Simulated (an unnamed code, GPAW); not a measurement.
# HgIBr (model structure) sheet: optical absorption

Aim: how much light one layer of HgIBr (model structure) absorbs, and at which energies. The cell was made here by substitution or stacking, whether or not such a phase is known. The cell is first relaxed with the unnamed code.

Calculated with GPAW 26.7.0; DFT, PBE, plane-wave PAW (GPAW data sets), scalar-relativistic, RPA, optical limit.

**1. Starting point**

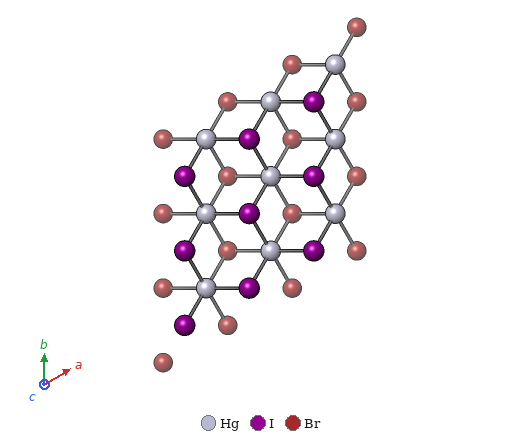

Start, viewed from above; mercury light grey, iodine purple, bromine red. 3×3×1 cells are drawn. Bonds to atoms that aren't drawn are left out. Some periodic images of atoms are drawn too.

The cell holds 3 atoms: 1 Hg, 1 I and 1 Br. Its edges and angles: a = 4.063 Å, b = 4.063 Å, c = 30.143 Å, α = 90.0°, β = 90.0°, γ = 60.0°. All Cd replaced by Hg in a single layer of CdIBr. Vacuum lies along c. The height across the vacuum is the one that the program set for its solve, not the one typed.

**2. Relaxation**

Spectra hang on bond lengths, so the cell is first brought to its minimum.

This step: DFT, PBE, plane-wave PAW, default files, scalar-relativistic, relaxation (unnamed code).

input.yaml

```yaml
crystal:
  lattice:
    - [4.0632529892, 2.9e-09, 0.0]
    - [2.0316264921, 3.5188803121, 0.0]
    - [0.0, 0.0, 19.25888555]
  atoms:
    - { symbol: Hg, position: [0.6666666667, 0.6666666667, 0.49405266] }
    - { symbol: I, position: [0.3333333333, 0.3333333333, 0.58233993] }
    - { symbol: Br, position: [0.0, 0.0, 0.41766007] }
  periodic: [true, true, false]
kpoints:
  mp_grid: { grid: [6, 6, 1] }
scf:
  occupations: { method: fermi_dirac, width: 0.05 }
hamiltonian:
  xc: pbe
output:
  forces: true
  stress: true
relax:
  f_tol: 0.02
  max_steps: 50
  cell: {}
```

Command:

```console
$ dft run input.yaml --threads 1 --pin off --max-ram 4096MiB --backend cpu --events-out ev --progress --plain --runs-dir out
```

Numbers of over 12 decimals in the logs are rounded to 6 here.

Output:

```text
Warning: crystal.periodic: the lattice vector that does not repeat stood 0.000° off the slab's normal, 19.259 Å along it as the deck builds it. The run solves the slab on a vector along the normal, 30.143 Å long, with every atom where it was (on the deck's vector they left 16.09 Å outside them, and the widest stretch free of ions among them is 1.70 Å). A fractional position that the run reports is one of the run's ce [...]
crystal.periodic: the lattice vector that does not repeat stood 0.000° off the slab's normal, 19.259 Å along it as the deck builds it. The run solves the slab on a vector along the normal, 30.143 Å long, with every atom where it was (on the deck's vector they left 16.09 Å outside them, and the widest stretch free of ions among them is 1.70 Å). A fractional position that the run reports is one of the run's cell, which [...]
Engine: dft, aarch64-unknown-linux-gnu
Pseudopotentials: kind: paw
Pseudopotential: Hg, paw, valence charge 20, recommended cutoff 420 eV (normal), Hg.paw
Pseudopotential: I, paw, valence charge 17, recommended cutoff 420 eV (normal), I.paw
Pseudopotential: Br, paw, valence charge 7, recommended cutoff 420 eV (normal), Br.paw
Functional definition: PBE
  parameter kappa = 0.804
  parameter beta = 0.066725
  exchange = pbe_x(kappa = kappa, mu = beta*pi^2/3)
  correlation = pbe_c(beta = beta)
Crystal: 3 atoms, lattice volume = 430.989 Å³
Basis set: ecut = 420 eV, 8381 PW (Γ), exchange–correlation on 60×60×432 points (8 copies of the dense FFT grid, shifted against one another)
Bands: 27, of which v1, the nominal top of the filled ones, is band 22 counted from 1 (21 counted from 0)
Symmetry: 6 space group operations
Space group: P3m1 (ITA 156), of the structure as read, at distance tolerance 7.6e-5 Å
k-points: 7 of 36 (time reversal used)
Non-local potential: Hg, projectors of the file, l = 0: 3, l = 1: 2, l = 2: 2, l = 3: 1
Non-local potential: I, projectors of the file, l = 0: 2, l = 1: 2, l = 2: 2, l = 3: 2
Non-local potential: Br, projectors of the file, l = 0: 2, l = 1: 2, l = 2: 2
PAW form: soft (Blöchl's): semilocal exchange-correlation on the pseudo side does not see the compensation charge
PAW one-centre angular grid: Hg, 590 points (default); XC on 64 Gauss nodes
PAW one-centre angular grid: I, 590 points (default); XC on 64 Gauss nodes
PAW one-centre angular grid: Br, 110 points (default); XC on 64 Gauss nodes
Initial density: superposition of atomic densities (neutral atoms: chi_scale 0, normalization atom), corrected by the library's trained network
Initial wavefunctions: pseudopotential atomic-orbital guess
Functional: x = pbe(κ = 0.804, μ = 0.219515), c = pbe(β = 0.066725)
SCF iter   1: F=—  HF=-24110.266820 eV  |F-HF|=—  |Δ(HF+E_count)|=         —  Δρ=7.79e-4  dr2=1.91e-2  ethr=1.77e-3  ⟨swp⟩=20.9  Hψ=1609  notcnv=0
preconditioner: auto → Resta (q_TF=auto, 1.865 Å⁻¹)  ε∞=1.7  [insulator: Δε(μ)=1.760 eV  Ē_g=10.940 eV  σ=0.050 eV  W_gap=1.00  n_scr=46 (ndim 8)  ℏωp=9.1 eV  f_vac=0.771  D(μ)=0.00/eV (n_scr^D=0)  ε∞_Penn≈1.7  vacuum switching on, ρ_ref=8.7e-3 e/Å³]
SCF iter   2: F=—  HF=-24110.272143 eV  |F-HF|=—  |Δ(HF+E_count)|=   5.32e-3  Δρ=7.61e-4  dr2=2.43e-2  ethr=4.33e-5  ⟨swp⟩=4.1  Hψ=587  notcnv=0  defer=3
SCF iter   3: F=—  HF=-24110.268780 eV  |F-HF|=—  |Δ(HF+E_count)|=   3.36e-3  Δρ=2.24e-4  dr2=1.83e-4  ethr=4.33e-5  ⟨swp⟩=2.9  Hψ=252  notcnv=0  defer=3
SCF iter   4: F=—  HF=-24110.269016 eV  |F-HF|=—  |Δ(HF+E_count)|=   2.35e-4  Δρ=1.06e-4  dr2=5.22e-5  ethr=4.17e-7  ⟨swp⟩=3.6  Hψ=438  notcnv=0  defer=3
SCF iter   5: F=—  HF=-24110.269144 eV  |F-HF|=—  |Δ(HF+E_count)|=   1.28e-4  Δρ=3.13e-5  dr2=3.07e-6  ethr=1.19e-7  ⟨swp⟩=2.7  Hψ=327  notcnv=0  defer=3
SCF iter   6: F=—  HF=-24110.269151 eV  |F-HF|=—  |Δ(HF+E_count)|=   6.75e-6  Δρ=8.57e-6  dr2=4.55e-7  ethr=6.98e-9  ⟨swp⟩=3.0  Hψ=393  notcnv=0  defer=3
SCF iter   7: F=-24110.269151 eV  HF=-24110.269151 eV  |F-HF|=4.89e-8  |Δ(HF+E_count)|=   2.74e-7  Δρ=2.63e-6  dr2=2.53e-8  ethr=2.27e-10  ⟨swp⟩=7.0  Hψ=899  notcnv=0
SCF 1 converged in 7 iterations: F = -24110.269151 eV  dr2 = 2.53e-8
  greatest PAW one-centre occupation: 1.000 electrons in one spin orbital (limit 2), on the Hg atom at site 0 (counted from 0), in its partial waves of l = 0
relax step   1: F+E_penalty+E_count = -24110.26915087 eV  Δ(F+E_penalty+E_count) = +0.000e0 eV  max|allowed force component| = 9.790e-1 eV/Å  Δτ_max = 0.0000 Å  P = +4.215 N/m  Ω = 430.989 Å³  fix = [c, alpha, beta]  reactions: c +0.000 N/m  (7 SCF iters, dr2 threshold 1.00e-7 eV, accepted)
Crystal: 3 atoms, lattice volume = 442.492 Å³
Basis set: ecut = 420 eV, 8585 PW (Γ), exchange–correlation on 60×60×432 points (8 copies of the dense FFT grid, shifted against one another)
Initial density: handed on by an earlier stage of this run
Initial wavefunctions: those handed on with the density
iter 1 solved again at ethr=5.37e-5 eV; its pass at ethr=3.10e-3 eV (dr2=2.36e-2 eV) is discarded
SCF iter   1: F=—  HF=-24110.452378 eV  |F-HF|=—  |Δ(HF+E_count)|=         —  Δρ=2.25e-3  dr2=2.31e-2  ethr=5.37e-5  ⟨swp⟩=2.7  Hψ=1391  notcnv=0
preconditioner: auto → Resta (q_TF=auto, 1.857 Å⁻¹)  ε∞=1.7  [insulator: Δε(μ)=1.292 eV  Ē_g=10.516 eV  σ=0.050 eV  W_gap=1.00  n_scr=46 (ndim 8)  ℏωp=9.0 eV  f_vac=0.759  D(μ)=0.00/eV (n_scr^D=0)  ε∞_Penn≈1.7  vacuum switching on, ρ_ref=8.0e-3 e/Å³]
SCF iter   2: F=—  HF=-24110.449222 eV  |F-HF|=—  |Δ(HF+E_count)|=   3.16e-3  Δρ=1.18e-3  dr2=1.13e-2  ethr=5.25e-5  ⟨swp⟩=2.9  Hψ=269  notcnv=0
SCF iter   3: F=—  HF=-24110.449829 eV  |F-HF|=—  |Δ(HF+E_count)|=   6.07e-4  Δρ=7.42e-4  dr2=1.28e-2  ethr=2.57e-5  ⟨swp⟩=3.0  Hψ=323  notcnv=0
SCF iter   4: F=—  HF=-24110.448401 eV  |F-HF|=—  |Δ(HF+E_count)|=   1.43e-3  Δρ=2.45e-4  dr2=2.52e-4  ethr=2.57e-5  ⟨swp⟩=2.3  Hψ=250  notcnv=0
SCF iter   5: F=—  HF=-24110.448498 eV  |F-HF|=—  |Δ(HF+E_count)|=   9.69e-5  Δρ=8.16e-5  dr2=3.60e-5  ethr=5.72e-7  ⟨swp⟩=3.6  Hψ=400  notcnv=0
SCF iter   6: F=—  HF=-24110.448505 eV  |F-HF|=—  |Δ(HF+E_count)|=   7.29e-6  Δρ=2.74e-5  dr2=3.22e-6  ethr=8.17e-8  ⟨swp⟩=2.9  Hψ=293  notcnv=0
SCF iter   7: F=—  HF=-24110.448507 eV  |F-HF|=—  |Δ(HF+E_count)|=   2.15e-6  Δρ=8.86e-6  dr2=5.01e-7  ethr=7.32e-9  ⟨swp⟩=3.6  Hψ=398  notcnv=0
SCF iter   8: F=-24110.448508 eV  HF=-24110.448508 eV  |F-HF|=3.61e-8  |Δ(HF+E_count)|=   1.95e-7  Δρ=2.71e-6  dr2=2.20e-8  ethr=6.82e-10  ⟨swp⟩=6.4  Hψ=771  notcnv=0
SCF 2 converged in 8 iterations: F = -24110.448508 eV  dr2 = 2.20e-8
relax step   2: F+E_penalty+E_count = -24110.44850763 eV  Δ(F+E_penalty+E_count) = -1.794e-1 eV  max|allowed force component| = 2.393e-1 eV/Å  Δτ_max = 0.1947 Å  P = +0.777 N/m  Ω = 442.492 Å³  energy of the carried Pulay correction = -4.100e-4 eV  fix = [c, alpha, beta]  reactions: c +0.000 N/m  (8 SCF iters, dr2 threshold 3.00e-7 eV, accepted)
Crystal: 3 atoms, lattice volume = 444.746 Å³
Basis set: ecut = 420 eV, 8621 PW (Γ), exchange–correlation on 60×60×432 points (8 copies of the dense FFT grid, shifted against one another)
iter 1 solved again at ethr=3.50e-6 eV; its pass at ethr=3.10e-3 eV (dr2=1.54e-3 eV) is discarded
SCF iter   1: F=—  HF=-24110.465449 eV  |F-HF|=—  |Δ(HF+E_count)|=         —  Δρ=6.09e-4  dr2=1.91e-3  ethr=3.50e-6  ⟨swp⟩=3.6  Hψ=1293  notcnv=0
preconditioner: auto → Resta (q_TF=auto, 1.855 Å⁻¹)  ε∞=1.7  [insulator: Δε(μ)=1.423 eV  Ē_g=10.589 eV  σ=0.050 eV  W_gap=1.00  n_scr=46 (ndim 8)  ℏωp=9.0 eV  f_vac=0.763  D(μ)=0.00/eV (n_scr^D=0)  ε∞_Penn≈1.7  vacuum switching on, ρ_ref=8.1e-3 e/Å³]
SCF iter   2: F=—  HF=-24110.465065 eV  |F-HF|=—  |Δ(HF+E_count)|=   3.85e-4  Δρ=3.00e-4  dr2=5.35e-4  ethr=3.50e-6  ⟨swp⟩=2.7  Hψ=305  notcnv=0
SCF iter   3: F=—  HF=-24110.465065 eV  |F-HF|=—  |Δ(HF+E_count)|=   3.02e-7  Δρ=1.64e-4  dr2=6.31e-4  ethr=1.22e-6  ⟨swp⟩=2.6  Hψ=273  notcnv=0
SCF iter   4: F=—  HF=-24110.464992 eV  |F-HF|=—  |Δ(HF+E_count)|=   7.26e-5  Δρ=6.88e-5  dr2=4.12e-5  ethr=1.22e-6  ⟨swp⟩=2.1  Hψ=230  notcnv=0
SCF iter   5: F=—  HF=-24110.465106 eV  |F-HF|=—  |Δ(HF+E_count)|=   1.13e-4  Δρ=2.18e-5  dr2=1.69e-6  ethr=9.37e-8  ⟨swp⟩=3.0  Hψ=291  notcnv=0
SCF iter   6: F=-24110.465107 eV  HF=-24110.465107 eV  |F-HF|=2.51e-8  |Δ(HF+E_count)|=   1.28e-6  Δρ=8.68e-6  dr2=2.75e-7  ethr=6.82e-10  ⟨swp⟩=7.7  Hψ=911  notcnv=0
SCF 3 converged in 6 iterations: F = -24110.465107 eV  dr2 = 2.75e-7
relax step   3: F+E_penalty+E_count = -24110.46510708 eV  Δ(F+E_penalty+E_count) = -1.660e-2 eV  max|allowed force component| = 4.240e-2 eV/Å  Δτ_max = 0.0486 Å  P = +1.085 N/m  Ω = 444.746 Å³  energy of the carried Pulay correction = -4.891e-4 eV  fix = [c, alpha, beta]  reactions: c +0.000 N/m  (6 SCF iters, dr2 threshold 3.00e-7 eV, accepted)
[...]
relax step   4: F+E_penalty+E_count = -24110.49117454 eV  Δ(F+E_penalty+E_count) = -2.607e-2 eV  max|allowed force component| = 3.336e-2 eV/Å  Δτ_max = 0.0492 Å  P = +0.636 N/m  Ω = 459.580 Å³  energy of the carried Pulay correction = -9.995e-4 eV  fix = [c, alpha, beta]  reactions: c +0.000 N/m  (7 SCF iters, dr2 threshold 3.00e-7 eV, accepted)
[...]
relax step   5: F+E_penalty+E_count = -24110.50044798 eV  Δ(F+E_penalty+E_count) = -9.273e-3 eV  max|allowed force component| = 1.438e-2 eV/Å  Δτ_max = 0.0288 Å  P = +0.073 N/m  Ω = 474.579 Å³  energy of the carried Pulay correction = -1.499e-3 eV  fix = [c, alpha, beta]  reactions: c +0.000 N/m  (7 SCF iters, dr2 threshold 3.00e-7 eV, accepted)
[...]
relax step   6: F+E_penalty+E_count = -24110.50052744 eV  Δ(F+E_penalty+E_count) = -7.946e-5 eV  max|allowed force component| = 4.076e-3 eV/Å  Δτ_max = 0.0025 Å  P = +0.004 N/m  Ω = 476.170 Å³  energy of the carried Pulay correction = -1.551e-3 eV  fix = [c, alpha, beta]  reactions: c +0.000 N/m  (8 SCF iters, dr2 threshold 7.69e-9 eV, accepted)
Initial wavefunctions: pseudopotential atomic-orbital guess (no wavefunctions were taken with the density)
iter 1 solved again at ethr=8.71e-7 eV; its pass at ethr=3.10e-3 eV (dr2=3.83e-4 eV) is discarded
SCF iter   1: F=—  HF=-24110.478132 eV  |F-HF|=—  |Δ(HF+E_count)|=         —  Δρ=4.10e-4  dr2=3.03e-5  ethr=8.71e-7  ⟨swp⟩=5.3  Hψ=2189  notcnv=0
preconditioner: auto → Resta (q_TF=auto, 1.834 Å⁻¹)  ε∞=1.7  [insulator: Δε(μ)=1.649 eV  Ē_g=10.466 eV  σ=0.050 eV  W_gap=1.00  n_scr=58 (ndim 8)  ℏωp=8.7 eV  f_vac=0.769  D(μ)=0.00/eV (n_scr^D=0)  ε∞_Penn≈1.7  vacuum switching on, ρ_ref=7.9e-3 e/Å³]
SCF iter   2: F=—  HF=-24110.493603 eV  |F-HF|=—  |Δ(HF+E_count)|=   1.55e-2  Δρ=2.05e-4  dr2=8.96e-6  ethr=6.89e-8  ⟨swp⟩=3.3  Hψ=389  notcnv=0
SCF iter   3: F=—  HF=-24110.499669 eV  |F-HF|=—  |Δ(HF+E_count)|=   6.07e-3  Δρ=9.05e-5  dr2=6.56e-6  ethr=2.04e-8  ⟨swp⟩=3.6  Hψ=392  notcnv=0
SCF iter   4: F=—  HF=-24110.501354 eV  |F-HF|=—  |Δ(HF+E_count)|=   1.69e-3  Δρ=3.67e-5  dr2=4.52e-6  ethr=1.49e-8  ⟨swp⟩=2.3  Hψ=294  notcnv=0
SCF iter   5: F=—  HF=-24110.501683 eV  |F-HF|=—  |Δ(HF+E_count)|=   3.29e-4  Δρ=1.40e-5  dr2=2.62e-7  ethr=1.03e-8  ⟨swp⟩=2.3  Hψ=237  notcnv=0
SCF iter   6: F=—  HF=-24110.501613 eV  |F-HF|=—  |Δ(HF+E_count)|=   7.05e-5  Δρ=3.62e-6  dr2=1.66e-8  ethr=5.96e-10  ⟨swp⟩=3.3  Hψ=345  notcnv=0
SCF iter   7: F=—  HF=-24110.501623 eV  |F-HF|=—  |Δ(HF+E_count)|=   1.03e-5  Δρ=7.92e-7  dr2=1.53e-9  ethr=3.77e-11  ⟨swp⟩=3.0  Hψ=330  notcnv=0
SCF iter   8: F=—  HF=-24110.501623 eV  |F-HF|=—  |Δ(HF+E_count)|=   5.19e-7  Δρ=1.72e-7  dr2=1.15e-10  ethr=3.47e-12  ⟨swp⟩=3.0  Hψ=345  notcnv=0
SCF iter   9: F=—  HF=-24110.501623 eV  |F-HF|=—  |Δ(HF+E_count)|=   3.47e-8  Δρ=5.35e-8  dr2=2.03e-11  ethr=1.00e-12  ⟨swp⟩=2.3  Hψ=276  notcnv=0
SCF iter  10: F=-24110.501623 eV  HF=-24110.501623 eV  |F-HF|=1.37e-9  |Δ(HF+E_count)|=  5.68e-10  Δρ=4.24e-8  dr2=9.01e-12  ethr=1.00e-12  ⟨swp⟩=9.0  Hψ=1082  notcnv=0
SCF 7 converged in 10 iterations: F = -24110.501623 eV  dr2 = 9.01e-12
relax step   7: F+E_penalty+E_count = -24110.50162346 eV  Δ(F+E_penalty+E_count) = -1.096e-3 eV  max|allowed force component| = 3.903e-3 eV/Å  Δτ_max = 0.0000 Å  P = -0.003 N/m  Ω = 476.170 Å³  fix = [c, alpha, beta]  reactions: c -0.000 N/m  stress off target by 2.69e-3 N/m on what of the cell is left free  SCF on the basis re-selected at this cell (its energy is not comparable with the rows above)  (10 SCF iters)
basis re-selected at this cell: Δ(F+E_penalty+E_count) = -1.096e-3 eV, ΔP = -0.007 N/m vs the last step (what re-selecting the basis moved, of the pressure what is left beyond the Pulay correction that the steps carried, after the strain that the cell walked since its last selection, with what the two solves' SCF thresholds leave and, on support functions, any second-order correction that the steps lacked; it is no m [...]
SCF converged after 10 iterations
Free energy (F): -24110.501623 eV
Harris-Foulkes:  -24110.501623 eV  (|F-HF|=1.37e-9)
Internal energy: -24110.501623 eV  (E = F + TS)
E sigma→0 (E₀):  -24110.501623 eV
Entropy (-TS):   -0.000000 eV (-0.000 meV/atom)
Fermi energy:    -5.593703 eV
--- Per-component energies (eV) ---
  E_band       = -1447.754927
  E_kinetic    = 922.285695
  E_local      = -72603.739207  (includes V_loc(G=0)·N_el)
  E_nonlocal   = 53.546842
  E_hartree    = 35769.480212
  E_xc         = -610.150296
  E_vxc        = -490.696620  (∫ρ·V_xc dr)
  E_paw        = -17007.144431  (= ΣΔE_a)
  E_vpaw       = -868.113136  (= ΣTr[D̂ρ^β])
  E_aug_tail   = 0.000943  (compensation charges beyond the density's cutoff)
  E_ewald      = 29365.218618
  E_smearing   = -0.000000  (= −TS)
  E_closure    = -0.000000  (closes the sum)
  Σ components = -24110.501623   (vs F -24110.501623, Δ=0.00e0)
--- Forces (eV/Å), atoms counted from 1 ---
  atom   1  Hg    -0.00000000    -0.00000000    -0.00390266
  atom   2  I     -0.00000000    -0.00000000     0.00094505
  atom   3  Br     0.00000000     0.00000000     0.00295719
  max |Σ_I F_I| component: 4.14e-7 eV/Å
--- 2D stress c σ (N/m, compression-positive) ---
       -0.002693       0.000000       0.000000
        0.000000      -0.002693      -0.000000
        0.000000      -0.000000      -0.000000
  P = ½ c Tr σ = -0.0027 N/m
--- Relaxed structure (6 steps of the walk, 6 accepted, 1 SCFs on fresh bases) ---
  F+E_penalty+E_count = -24110.50162346 eV   max|allowed force component| = 3.903e-3 eV/Å   (the final SCF, on the basis selected at the relaxed cell)
  cell:  # Å, volume = 476.1703 Å³
    - [4.270924, 3.0412551538980485e-9, 0]
    - [2.135462, 3.698729, 0]
    - [0, 0, 30.143101]
  atoms:
    - { symbol: Hg, position: [0.666667, 0.666667, 0.315736] }
    - { symbol: I, position: [0.333333, 0.333333, 0.374243] }
    - { symbol: Br, position: [-1.857304987638397e-18, 0, 0.264594] }
```

Run time: 49 s. Hardware: 1 thread of Arm Neoverse V1, shared host; peak memory 0.55 GiB.

With the open boundary the program solves in a cell lengthened to 30.1 Å along the normal; volumes below are of that cell.

Relaxation path:

```
step  energy less that of the first step (eV)  largest force component (eV/Å)  volume (Å³)
   1                                   0.0000                          0.9790       430.99
   2                                  -0.1794                          0.2393       442.49
   3                                  -0.1960                          0.0424       444.75
   4                                  -0.2220                          0.0334       459.58
   5                                  -0.2313                          0.0144       474.58
   6                                  -0.2314                          0.0041       476.17
  7*                                  -0.2325                          0.0039       476.17
```

Relaxation steps marked * repeat the geometry before them on a plane-wave basis chosen anew for their cell, so energy and pressure can jump there.

The run keeps the 6 symmetry operations that it works with, so distortions that break them were not tested.

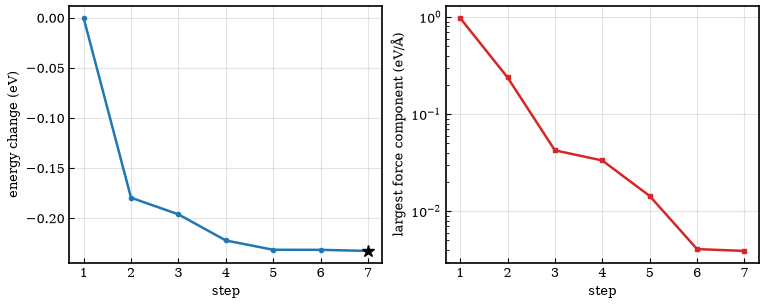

Energy and largest force along the relaxation. Stars mark steps on a basis chosen anew.

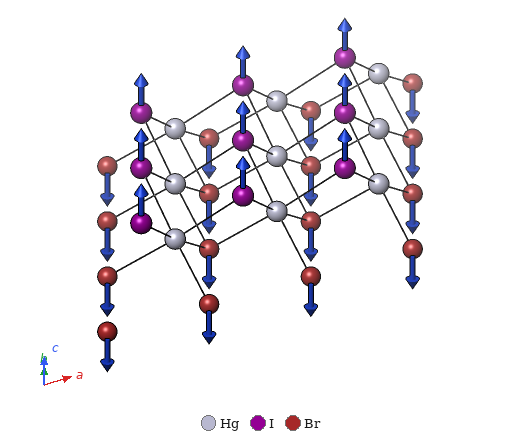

Displacements in the relaxation, exaggerated, measured against the changing cell; the longest in the cell stands for 0.07 Å. Bonds to atoms that aren't drawn are left out. 3×3×1 cells are drawn. Some periodic images of atoms are drawn too.

```
cell as run  before  after  change
      a (Å)   4.063  4.271  +5.1 %
      b (Å)   4.063  4.271  +5.1 %
```

The atoms that moved most (Å, along periodic axes as changes of fractional coordinates times the final cell, across vacuum about the mean position):

```
atom     dx     dy      dz  length
 Br3  0.000  0.000  -0.068   0.068
  I2  0.000  0.000   0.066   0.066
```

The relaxed structure:

```
Hg I Br
1.0
     4.27092    0.00000    0.00000
     2.13546    3.69873    0.00000
     0.00000    0.00000   30.14310
Hg I Br
1 1 1
Cartesian
  4.2709 2.4658 9.5173
  2.1355 1.2329 11.2808
  0.0000 0.0000 7.9757
```

The relaxation ends with a largest force component of 0.0039 eV/Å.

(Continued in part 2 of 2.)

[Machine, clock and banner lines and Python warnings are left out of the logs.]

[Logs are printed without paths, hosts, clocks, repeated set-up lines and the standing remarks that a program may print on its own settings, such as how far it seeks lower states.]

[Hosts, paths, dates, database ids (printed as entryN), source tags and the programs' standing remarks are cut or masked in the printed files.]
